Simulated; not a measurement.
# Run report: BaTiO₃, field-gradient calculation

The run: field-gradient calculation of BaTiO₃ (Amm2, 5 atoms in the cell). Method and program: DFT LDA, scalar-relativistic, plane waves, PAW, no spin polarisation.

The structure derives from an entry of the Crystallography Open Database. It belongs to a series of runs on one base structure; here: field gradients and polarisation. Figures and captions count atoms from 1; the log counts them from 0 in places.

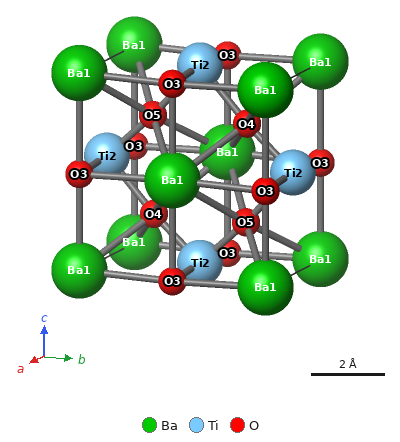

**Figure 1.** The structure (ball-and-stick view of the cell 2 times as large as that of the calculation, set on its symmetry axes, seen slightly off an axis; atoms are numbered from 1 in the order of the input). An atom can appear more than once, as a periodic image.

### Key numbers

```csv
quantity,value
outcome,converged
space group (tolerance 0.01 Å),Amm2 (38)
electrons treated,40
free energy,−9904.5039 eV
Fermi energy,10.556 eV
gap on the k-point mesh,2.03 eV
pressure,0.00 GPa
field gradient V_zz (10²¹ V/m²),"Ba 0.26, Ti 0.66, O 2.00, O 1.62, O 1.62"
largest force (length of the vector),under 0.001 eV/Å
hardware,"4 threads of Intel Xeon @ 2.50GHz (Skylake/Cascade Lake), 189 GiB of memory available, shared host"
wall time,22 s (CPU time 75 s)
peak memory,0.64 GiB
```

### Notes

Warnings of the run: the field gradients leave out spin–orbit coupling.

### Input file
```yaml
crystal:
  lattice:
    - [3.9233975975, 0.0, 0.0]
    - [0.0, 2.7938341493, 2.7988684865]
    - [0.0, -2.7938341493, 2.7988684865]
  atoms:
    - { symbol: Ba, position: [0.0, 0.0049420854, 0.0049420854] }
    - { symbol: Ti, position: [0.5, 0.5151052296, 0.5151052296] }
    - { symbol: O, position: [0.0, 0.4931781154, 0.4931781154] }
    - { symbol: O, position: [0.5, 0.4943476912, 0.9886468784] }
    - { symbol: O, position: [0.5, 0.9886468784, 0.4943476912] }
basis:
  ecutwfc: 420
kpoints:
  mp_grid: { grid: [8, 8, 8] }
hamiltonian:
  xc: lda
scf:
  occupations: { method: fixed }
output:
  forces: true
  stress: true
  eigenvalues: true
  efg: {}
  polarization: {}
checkpoint:
  read: start.run
  write: ck
  compress: false
  write_wavefunctions: false
  write_every: 100000
```

Launch command:
```bash
dft run input.yaml --threads 4 --pin off --max-ram 12288MiB --backend cpu --events-out ev --progress --plain --runs-dir out
```

### Log
```
Ba: output.efg is read without spin–orbit coupling, which moves field gradients at and beside such atoms by some per cent and up to a factor of two; PAW files take it under magnetization.noncollinear and magnetization.spin_orbit
Engine: dft, x86_64-unknown-linux-gnu
Pseudopotentials: kind: paw
Pseudopotential: Ba, paw, valence charge 10, recommended cutoff 420 eV (normal), Ba.paw
Pseudopotential: Ti, paw, valence charge 12, recommended cutoff 420 eV (normal), Ti.paw
Pseudopotential: O, paw, valence charge 6, recommended cutoff 420 eV (normal), O.paw
Functional definition: SPW92
  exchange = slater_x
  correlation = pw_c
Crystal: 5 atoms, lattice volume = 61.359 Å³
Basis set: ecut = 420 eV, 1213 PW (Γ)
Bands: 25, of which v1, the nominal top of the filled ones, is band 20 counted from 1 (19 counted from 0)
Symmetry: 4 space group operations
Space group: Amm2 (ITA 38), of the structure as read, at distance tolerance 3.9e-5 Å
k-points: 105 of 512 (time reversal used)
Non-local potential: Ba, projectors of the file, l = 0: 3, l = 1: 2, l = 2: 2, l = 3: 2
Non-local potential: Ti, projectors of the file, l = 0: 3, l = 1: 2, l = 2: 3, l = 3: 1
Non-local potential: O, projectors of the file, l = 0: 2, l = 1: 2, l = 2: 1
PAW form: soft (Blöchl's): semilocal exchange-correlation on the pseudo side does not see the compensation charge
PAW frozen core: Ba, regenerated for the run's functional, and the local potential with it (the file was generated under x = pbe(κ = 0.804, μ = 0.2195149727645171), c = pbe(β = 0.06672455060314922))
PAW frozen core: Ti, regenerated for the run's functional, and the local potential with it (the file was generated under x = pbe(κ = 0.804, μ = 0.2195149727645171), c = pbe(β = 0.06672455060314922))
PAW frozen core: O, regenerated for the run's functional, and the local potential with it (the file was generated under x = pbe(κ = 0.804, μ = 0.2195149727645171), c = pbe(β = 0.06672455060314922))
PAW one-centre angular grid: Ba, 194 points (default); XC on 64 Gauss nodes
PAW one-centre angular grid: Ti, 590 points (default); XC on 64 Gauss nodes
PAW one-centre angular grid: O, 110 points (default); XC on 64 Gauss nodes
Initial density: read from a saved state, or passed on in memory by an earlier SCF of this step, an earlier step, the calling program or the single point that the run made first
Initial wavefunctions: pseudopotential atomic-orbital guess
Functional: x = slater, c = lda
iter 1 solved again at ethr=7.86e-9 eV; its pass at ethr=3.10e-3 eV (dr2=3.14e-6 eV) is discarded
SCF iter   1: F=—  HF=-9904.503859 eV  |F-HF|=—  |Δ(HF+E_count)|=         —  Δρ=1.95e-7  dr2=2.06e-11  ethr=7.86e-9  ⟨swp⟩=3.8  Hψ=18989  notcnv=0  defer=314
eigensolver tolerance schedule: the retry pair's looser diagonalisation over-reported the residual by 152966.01 of it (diagonalisation noise at 0.63 of the residual, at the tolerance the schedule requests for it); recorded, not acted on — ethr = c·dr2/N_el stays at c = 1.0e-1
preconditioner: auto → Resta (q_TF=auto, 2.541 Å⁻¹)  ε∞=5.8  [insulator: Δε(μ)=2.032 eV  Ē_g=12.200 eV  n_scr=18 (ndim 8)  ℏωp=26.8 eV  f_vac=0.000  ε∞_Penn≈5.8]
SCF iter   2: F=-9904.503859 eV  HF=-9904.503859 eV  |F-HF|=3.64e-11  |Δ(HF+E_count)|=  9.35e-10  Δρ=2.57e-7  dr2=3.89e-11  ethr=1.00e-12  ⟨swp⟩=10.1  Hψ=15152  notcnv=0
SCF 1 converged in 2 iterations: F = -9904.503859 eV  dr2 = 3.89e-11
  greatest PAW one-centre occupation: 0.999 electrons in one spin orbital (limit 2), on the Ti atom at site 1 (counted from 0), in its partial waves of l = 0
NSCF: frozen V_eff on 108 k-points
SCF converged after 2 iterations
Free energy (F): -9904.503859 eV
Harris-Foulkes:  -9904.503859 eV  (|F-HF|=3.64e-11)
Internal energy: -9904.503859 eV  (E = F + TS)
E sigma→0 (E₀):  -9904.503859 eV
Fermi energy:    10.555917 eV
--- Per-component energies (eV) ---
  E_band       = -123.517781
  E_kinetic    = 970.643045
  E_local      = -2054.503276  (includes V_loc(G=0)·N_el)
  E_nonlocal   = 216.584008
  E_hartree    = 802.327861
  E_xc         = -486.510170
  E_vxc        = -544.279310  (∫ρ·V_xc dr)
  E_paw        = -6495.543880  (= ΣΔE_a)
  E_vpaw       = -316.625388  (= ΣTr[D̂ρ^β])
  E_aug_tail   = 0.007465  (compensation charges beyond the density's cutoff)
  E_ewald      = -2858.408141
  E_core_change = 0.899230  (= ΣΔE_core)
  E_smearing   = -0.000000  (= −TS)
  E_closure    = -0.000000  (closes the sum)
  Σ components = -9904.503859   (vs F -9904.503859, Δ=0.00e0)
--- Forces (eV/Å), atoms counted from 1 ---
  atom   1  Ba    -0.00000000     0.00000000     0.00009283
  atom   2  Ti    -0.00000000     0.00000000     0.00006916
  atom   3  O     -0.00000000     0.00000000     0.00021538
  atom   4  O     -0.00000000    -0.00008936    -0.00016483
  atom   5  O     -0.00000000     0.00008936    -0.00016483
  max |Σ_I F_I| component: 4.77e-5 eV/Å
--- Stress (GPa, compression-positive) ---
       -0.003437       0.000000       0.000000
        0.000000      -0.002956      -0.000000
        0.000000      -0.000000      -0.003451
  P = ⅓ Tr σ = -0.0033 GPa (-0.033 kbar)
--- PAW observables at the nuclei: V_zz in 10²¹ V/m², potentials from the cell's mean, atoms counted from 1 ---
  atom   1  Ba V_zz =    +0.264112   η = 0.5275   by run symmetry: allowed
            electrostatic potential = -9629.209663 V   contact ρ = none
  atom   2  Ti V_zz =    +0.663375   η = 0.4054   by run symmetry: allowed
            electrostatic potential = -2531.095239 V   contact ρ = none
  atom   3  O  V_zz =    +1.995615   η = 0.0351   by run symmetry: allowed
            electrostatic potential = -628.384740 V   contact ρ = none
  atom   4  O  V_zz =    +1.620558   η = 0.0439   by run symmetry: allowed
            electrostatic potential = -628.337749 V   contact ρ = none
  atom   5  O  V_zz =    +1.620558   η = 0.0439   by run symmetry: allowed
            electrostatic potential = -628.337749 V   contact ρ = none
--- Band table (eV; the first three rows and the last of 105) ---
  k-point 0: bands = ["-45.0414", "-21.6476", "-21.6398", "-21.6166", "-13.9254", "-6.0777", "-5.4061", "-5.3808", "0.8929", "0.8935", "0.9131", "8.3296", "8.3325", "8.3475", "9.2039", "9.2235", "9.3322", "10.2874", "10.2946", "10.3696", "12.5880", "12.7211", "12.7805", "15.1104", "15.1352"]
  k-point 1: bands = ["-45.0412", "-21.6546", "-21.6419", "-21.6162", "-13.9035", "-6.0964", "-5.3940", "-5.3720", "0.9208", "0.9414", "0.9776", "8.0414", "8.2753", "8.2924", "9.0151", "9.0640", "9.2141", "9.9687", "10.1970", "10.2852", "12.6599", "12.9683", "13.0122", "15.1191", "15.5495"]
  k-point 2: bands = ["-45.0408", "-21.6768", "-21.6418", "-21.6152", "-13.8496", "-6.2013", "-5.3678", "-5.2748", "0.9896", "1.0119", "1.1787", "7.3704", "8.0829", "8.0988", "8.7148", "8.8089", "8.9321", "9.3453", "9.9966", "10.0871", "12.7136", "13.5994", "13.6015", "15.1200", "16.3145"]
  k-point 104: bands = ["-45.0379", "-21.7036", "-21.6957", "-21.6786", "-13.5886", "-5.1135", "-5.1055", "-5.0532", "0.0023", "0.0391", "0.0486", "6.0066", "6.6484", "6.6584", "8.2235", "8.2488", "8.2595", "10.4699", "10.5457", "10.5559", "15.0888", "15.1106", "15.1645", "17.4320", "17.5248"]
--- Formal polarisation (Berry phase): one branch of a lattice of values; only differences between neighbouring runs are physical ---
  axis  mesh            electronic          ionic      p = total  spread (rad)  least overlap  resolved gap  δp at fixed H ≤   (phases in cycles; p mod 2; gap in eV; gap and δp judge the states as solved, not the mesh's step, its correction or the SCF's stop)
  b1    8×8×8           0.00000000    12.00000000    12.00000000      0.000000         0.9431        2.2183           4.0e-6
  b2    8×8×8           0.11887151    18.08771972    18.20659123      0.368712         0.9520        2.2183           3.7e-6
  b3    8×8×8           0.11887151    18.08771972    18.20659123      0.368712         0.9520        2.2183           3.7e-6
  quantum along a1:   0.12788420 e/Å² =   204.893075 µC/cm²
  quantum along a2:   0.12890254 e/Å² =   206.524636 µC/cm²
  quantum along a3:   0.12890254 e/Å² =   206.524636 µC/cm²
  P = (  0.76730519,   0.00000000,   1.66098495) e/Å² = ( 1229.358449,     0.000000,  2661.191282) µC/cm²  (mod the quanta)
```
